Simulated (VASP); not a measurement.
# GeH4 on the (0 0 1) face of MoSe2, part 3 of 5

Wanted: the adsorption energy and geometry of GeH4 on the (0 0 1) face of MoSe2. The molecule starts over a bridge site, tilted. The start is a cell from a database of measured crystal structures.

VASP 6.6.1, plane waves and PAW; the level of theory is named at each step.

So far. Step 2 (Relaxing the slab): The run ended after 5 ionic steps, 0.296 eV below its first step, once the forces on the free atoms met EDIFFG = -0.03. Step 3 (Potential and states of the slab): The vacuum levels are read from the flat parts of the potential; both faces agree, as the slab has next to no dipole.

### Step 4. The free molecule

This step: PBE with D3; plane waves and PAW (Ge_d, H) (VASP 6.6.1).

System of this step: GeH4. The cell holds 5 atoms: 1 Ge and 4 H. Its edges and angles: a = 14.000 Å, b = 13.500 Å, c = 15.000 Å, α = 90.0°, β = 90.0°, γ = 90.0°. Vacuum lies along a, b and c.

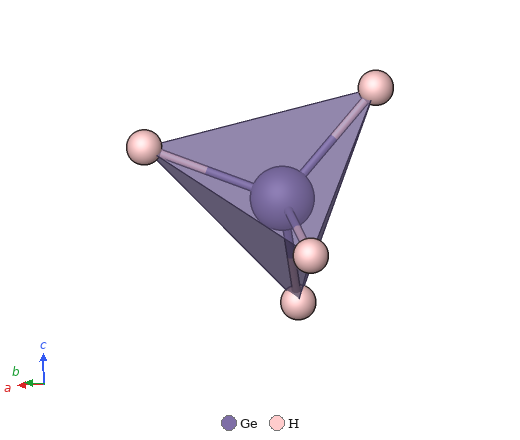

The cell of this step (germanium purple, hydrogen pink).

The adsorption energy needs the molecule on its own, relaxed in a large box with the same cutoff and functional.

Input file INCAR:

```
SYSTEM = GeH4
PREC = Normal
ENCUT = 320
EDIFF = 1E-05
NELM = 120
ISMEAR = 0
SIGMA = 0.01
LREAL = Auto
ALGO = Fast
GGA = PE
IVDW = 11
NBANDS = 15
LORBIT = 11
LWAVE = .FALSE.
LCHARG = .FALSE.
NCORE = 4
IBRION = 2
NSW = 40
ISIF = 2
EDIFFG = -0.03
POTIM = 0.4
MAXMIX = 40
ISYM = 0
```

Input file POSCAR:

```
GeH4
1.0
   14.0000000000      0.0000000000      0.0000000000
    0.0000000000     13.5000000000      0.0000000000
    0.0000000000      0.0000000000     15.0000000000
Ge H
1 4
Direct
    0.4928560200      0.5024375300      0.4959733200
    0.5778083300      0.5622872500      0.5345800000
    0.5306117400      0.4259667000      0.4274066700
    0.4221916700      0.5740333000      0.4493133300
    0.4408003800      0.4474547500      0.5725933300
```

Input file KPOINTS:

```
Automatic mesh
0
Gamma
1 1 1
0 0 0
```

Potentials, in the order of the species: Ge_d and H (PBE family, release 64).

Started as:

```bash
$ mpirun -np 4 vasp_gam
```

The program printed:

```text
[banner, memory and clock lines left out]
running    4 mpi-ranks, on    1 nodes
 distrk:  each k-point on    4 cores,    1 groups
 distr:  one band on    4 cores,    1 groups

 POSCAR found type information on POSCAR GeH
 POSCAR found :  2 types and       5 ions
|                                                                             |
|               ----> ADVICE to this user running VASP <----                  |
|                                                                             |
|     You have a (more or less) 'small supercell' and for smaller cells       |
|     it is recommended to use the reciprocal-space projection scheme!        |
|     The real-space optimization is not efficient for small cells and it     |
|     is also less accurate ...                                               |
|     Therefore, set LREAL=.FALSE. in the INCAR file.                         |
|                                                                             |

 LDA part: xc-table for (Slater+PW92), standard interpolation
 POSCAR, INCAR and KPOINTS ok, starting setup
 FFT: planning ... GRIDC
 FFT: planning ... GRID_SOFT
 FFT: planning ... GRID
 WAVECAR not read
 entering main loop
       N       E                     dE             d eps       ncg     rms          rms(c)
DAV:   1     0.890182854928E+02    0.89018E+02   -0.52937E+03    38   0.441E+02
DAV:   2     0.555062655954E+01   -0.83468E+02   -0.77513E+02    60   0.136E+02
DAV:   3    -0.171820984910E+02   -0.22733E+02   -0.22679E+02    30   0.588E+01
DAV:   4    -0.185538810524E+02   -0.13718E+01   -0.13709E+01    44   0.212E+01
DAV:   5    -0.185661356184E+02   -0.12255E-01   -0.12254E-01    30   0.287E+00    0.625E+00
RMM:   6    -0.178799471476E+02    0.68619E+00   -0.25435E-01    33   0.267E+00    0.356E+00
RMM:   7    -0.174779432789E+02    0.40200E+00   -0.87469E-01    34   0.470E+00    0.515E-01
RMM:   8    -0.174790118880E+02   -0.10686E-02   -0.48756E-02    30   0.173E+00    0.344E-01
RMM:   9    -0.174703999520E+02    0.86119E-02   -0.28039E-02    36   0.975E-01    0.119E-01
RMM:  10    -0.174745604400E+02   -0.41605E-02   -0.63365E-03    33   0.849E-01    0.135E-01
RMM:  11    -0.174705481827E+02    0.40123E-02   -0.27517E-03    30   0.470E-01    0.429E-02
RMM:  12    -0.174750877178E+02   -0.45395E-02   -0.14328E-03    30   0.382E-01    0.319E-02
RMM:  13    -0.174757962678E+02   -0.70855E-03   -0.27701E-04    33   0.177E-01    0.268E-02
RMM:  14    -0.174783180048E+02   -0.25217E-02   -0.54160E-04    30   0.125E-01    0.121E-02
RMM:  15    -0.174787179291E+02   -0.39992E-03   -0.12841E-04    25   0.604E-02    0.963E-03
RMM:  16    -0.174794193344E+02   -0.70141E-03   -0.14452E-04    27   0.585E-02    0.585E-03
RMM:  17    -0.174794484648E+02   -0.29130E-04   -0.17023E-05    25   0.241E-02    0.276E-03
RMM:  18    -0.174795430685E+02   -0.94604E-04   -0.98210E-06    21   0.187E-02    0.349E-03
RMM:  19    -0.174795519668E+02   -0.88983E-05   -0.34525E-06    21   0.161E-02
   1 F= -.17493458E+02 E0= -.17493458E+02  d E =-.174935E+02
 curvature:   0.00 expect dE= 0.000E+00 dE for cont linesearch  0.000E+00
 trial: gam= 0.00000 g(F)=  0.899E-02 g(S)=  0.000E+00 ort = 0.000E+00 (trialstep = 0.100E+01)
 search vector abs. value=  0.899E-02
 bond charge predicted
       N       E                     dE             d eps       ncg     rms          rms(c)
DAV:   1    -0.174860228146E+02   -0.64797E-02   -0.12155E-01    30   0.204E+00    0.115E-01
RMM:   2    -0.174858506709E+02    0.17214E-03   -0.25879E-03    32   0.421E-01    0.332E-02
RMM:   3    -0.174858027500E+02    0.47921E-04   -0.27655E-04    33   0.186E-01    0.154E-02
RMM:   4    -0.174858059213E+02   -0.31713E-05   -0.18692E-04    33   0.193E-01    0.898E-03
RMM:   5    -0.174858644666E+02   -0.58545E-04   -0.36184E-05    31   0.646E-02    0.506E-03
RMM:   6    -0.174859215564E+02   -0.57090E-04   -0.16238E-05    21   0.512E-02    0.488E-03
RMM:   7    -0.174859426243E+02   -0.21068E-04   -0.49535E-06    21   0.276E-02    0.182E-03
RMM:   8    -0.174859473798E+02   -0.47555E-05   -0.27746E-06    21   0.202E-02
   2 F= -.17499836E+02 E0= -.17499836E+02  d E =-.637773E-02
 trial-energy change:   -0.006378  1 .order   -0.006334   -0.008990   -0.003678
 step:   1.6406(harm=  1.6924)  dis= 0.01020  next Energy=   -17.501026 (dE=-0.757E-02)
 bond charge predicted
       N       E                     dE             d eps       ncg     rms          rms(c)
DAV:   1    -0.174872772397E+02   -0.13346E-02   -0.50619E-02    44   0.131E+00    0.751E-02
RMM:   2    -0.174871928851E+02    0.84355E-04   -0.71246E-04    31   0.175E-01    0.940E-03
RMM:   3    -0.174872139883E+02   -0.21103E-04   -0.94532E-05    30   0.811E-02    0.258E-03
RMM:   4    -0.174872158411E+02   -0.18529E-05   -0.15841E-05    21   0.381E-02
   3 F= -.17501085E+02 E0= -.17501085E+02  d E =-.762632E-02
 curvature:  -0.84 expect dE=-0.218E-04 dE for cont linesearch -0.245E-05
 trial: gam=-0.01510 g(F)=  0.259E-04 g(S)=  0.000E+00 ort = 0.162E-03 (trialstep = 0.113E+01)
 search vector abs. value=  0.231E-04
 reached required accuracy - stopping structural energy minimisation
```

The job ended after 8.8 s (4 MPI ranks of Intel Xeon 6975P-C (Granite Rapids), shared host; peak memory 0.99 GiB).

OUTCAR, selected parts (step 4):

```text
 Found      1 irreducible k-points:

   k-points           NKPTS =      1   k-points in BZ     NKDIM =      1   number of bands    NBANDS=     15

   dimension x,y,z NGX =    64 NGY =   60 NGZ =   70
   dimension x,y,z NGXF=   128 NGYF=  120 NGZF=  140

   ENCUT  =  320.0 eV  23.52 Ry    4.85 a.u.  20.42 19.69 21.88*2*pi/ulx,y,z

   NELECT =      18.0000    total number of electrons

 Edisp (eV)   -0.01389

 E-fermi :  -8.1151

 k-point     1 :       0.0000    0.0000    0.0000
  band No.  band energies     occupation
    ...
      5     -28.4285      2.00000
      6     -14.0658      2.00000
      7      -8.2299      2.00000
      8      -8.2268      2.00000
      9      -8.2232      2.00000
     10      -0.7347      0.00000
     11       0.2281      0.00000
     12       0.2306      0.00000
     13       0.2430      0.00000
     14       0.2463      0.00000
    ...

 Edisp (eV)   -0.01387

  Total      -0.54751    -0.52845    -0.54113    -0.00436    -0.00060     0.01186
  in kB      -0.30942    -0.29865    -0.30582    -0.00246    -0.00034     0.00670
  external pressure =       -0.30 kB  Pullay stress =        0.00 kB

  energy-cutoff  :      320.00
  volume of cell :     2835.00
      direct lattice vectors                 reciprocal lattice vectors
    14.000000000  0.000000000  0.000000000     0.071428571  0.000000000  0.000000000
     0.000000000 13.500000000  0.000000000     0.000000000  0.074074074  0.000000000
     0.000000000  0.000000000 15.000000000     0.000000000  0.000000000  0.066666667

 POSITION                                       TOTAL-FORCE (eV/Angst)
 -----------------------------------------------------------------------------------
      6.90003      6.78354      7.43937        -0.001548     -0.018233      0.006944
      8.07760      7.58279      8.01303         0.000234      0.001936     -0.000728
      7.42333      5.76060      6.42130        -0.003047      0.007310      0.005428
      5.92040      7.73972      6.74664        -0.001922      0.002369     -0.001846
      6.17839      6.04777      8.57766         0.006282      0.006619     -0.009799
 -----------------------------------------------------------------------------------
    total drift:                                0.000419      0.003362     -0.002512

  FREE ENERGIE OF THE ION-ELECTRON SYSTEM (eV)
  ---------------------------------------------------
  free  energy   TOTEN  =       -17.5010847217 eV

  energy  without entropy=      -17.5010847217  energy(sigma->0) =      -17.50108472

 total charge
# of ion       s       p       d       tot
------------------------------------------
    1        1.067   1.514  10.079  12.660
    2        0.551   0.012   0.000   0.563
    3        0.551   0.012   0.000   0.563
    4        0.551   0.012   0.000   0.563
    5        0.551   0.012   0.000   0.563
--------------------------------------------------
tot          3.271   1.560  10.079  14.911

[... 1 part as in an earlier step ...]

[... 3 further parts left out ...]
```

CONTCAR:

```
GeH4
   1.00000000000000
    14.0000000000000000    0.0000000000000000    0.0000000000000000
     0.0000000000000000   13.5000000000000000    0.0000000000000000
     0.0000000000000000    0.0000000000000000   15.0000000000000000
  Ge              H
     1     4
Direct
     0.4928594705409046    0.5024844022767894    0.4959581220766821
     0.5769713109558584    0.5616883524242571    0.5342019757964764
     0.5302377073169680    0.4267114779091059    0.4280865017344795
     0.4228857714301065    0.5733126217192454    0.4497759477675289
     0.4413138797561569    0.4479826756705926    0.5718441026248312
```

Step by step:

```
step  energy less that of the first step (eV)  largest force (eV/Å)
   1                                   0.0000                0.2433
   2                                  -0.0064                0.1032
   3                                  -0.0076                0.0196
```

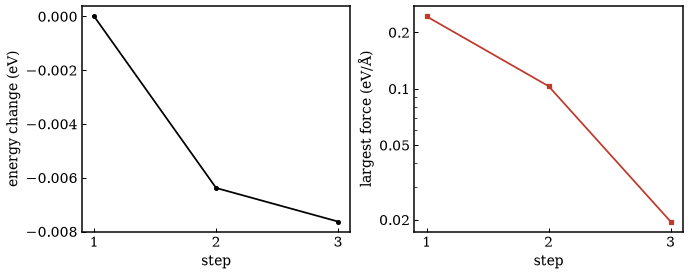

Energy and largest force along the relaxation.

The atoms that moved most (Å):

```
atom      dx      dy      dz  length
  H4   0.010  -0.010   0.007   0.015
  H2  -0.012  -0.008  -0.006   0.015
  H3  -0.005   0.010   0.010   0.015
  H5   0.007   0.007  -0.011   0.015
```

The relaxed structure:

```xyz
5
Lattice="14.0000 0.0000 0.0000 0.0000 13.5000 0.0000 0.0000 0.0000 15.0000" Properties=species:S:1:pos:R:3
Ge    6.9000    6.7835    7.4394
H     8.0776    7.5828    8.0130
H     7.4233    5.7606    6.4213
H     5.9204    7.7397    6.7466
H     6.1784    6.0478    8.5777
```

This step gave:

- electronic cycles: 31
- electrons: 18
- free energy (TOTEN): -17.50 eV
- gap between the highest filled and lowest empty level: 7.489 eV

The run ended after 3 ionic steps, 0.008 eV below its first step, once the forces on the free atoms met EDIFFG = -0.03.

Energy at zero smearing: -17.50108 eV.

(Continued in part 4 of 5.)

[Lines on the potential files, build, host, timing and source positions are cut from VASP's logs without a mark.]

[Logs are printed without paths, hosts, clocks, repeated set-up lines and the standing remarks that a program may print on its own settings, such as how far it seeks lower states.]

[Hosts, paths, dates, database ids (printed as entryN), source tags and the programs' standing remarks are cut or masked in the printed files.]

[Runs that stopped without an error message from VASP are left out.]

[In band tables of VASP the shares of atoms and orbitals are scaled to a sum of 1 inside the atoms' spheres.]
